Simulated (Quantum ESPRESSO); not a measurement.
# Atoms in RbH

RbH in the cubic space group Fm3̄m; a = 5.798 Å. Cell and atoms were relaxed with PBEsol with D3(BJ) dispersion in Quantum ESPRESSO.

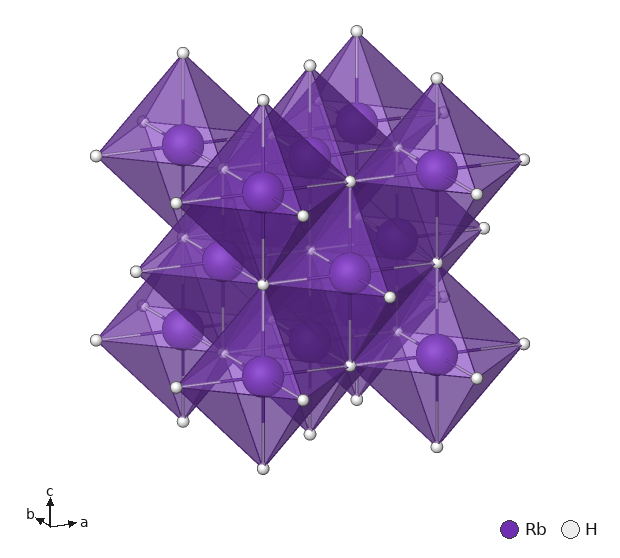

The Rb atoms sit inside the shaded polyhedra. Thin lines mark the conventional cell. Atoms beyond the cell are drawn where they complete the neighbours of those inside.

Each Rb has six H neighbours, 2.90 Å away, at the corners of a regular octahedron. The RbH₆ octahedra share edges and corners with one another. Each H is bound to six Rb. The bonds link all atoms into one three-dimensional net.

The conventional cell holds 4 formula units in 194.9 Å³, which makes a density of 2.95 g/cm³.

Run time: 21 s on 4 MPI ranks of Arm Neoverse V1, shared host (Quantum ESPRESSO's pw.x, cell relaxation, PBEsol+D3(BJ), RbH, 2 atoms, k-mesh 6×6×6, cutoff 612.3 eV).

[This study's Quantum ESPRESSO runs used version 7.5.]
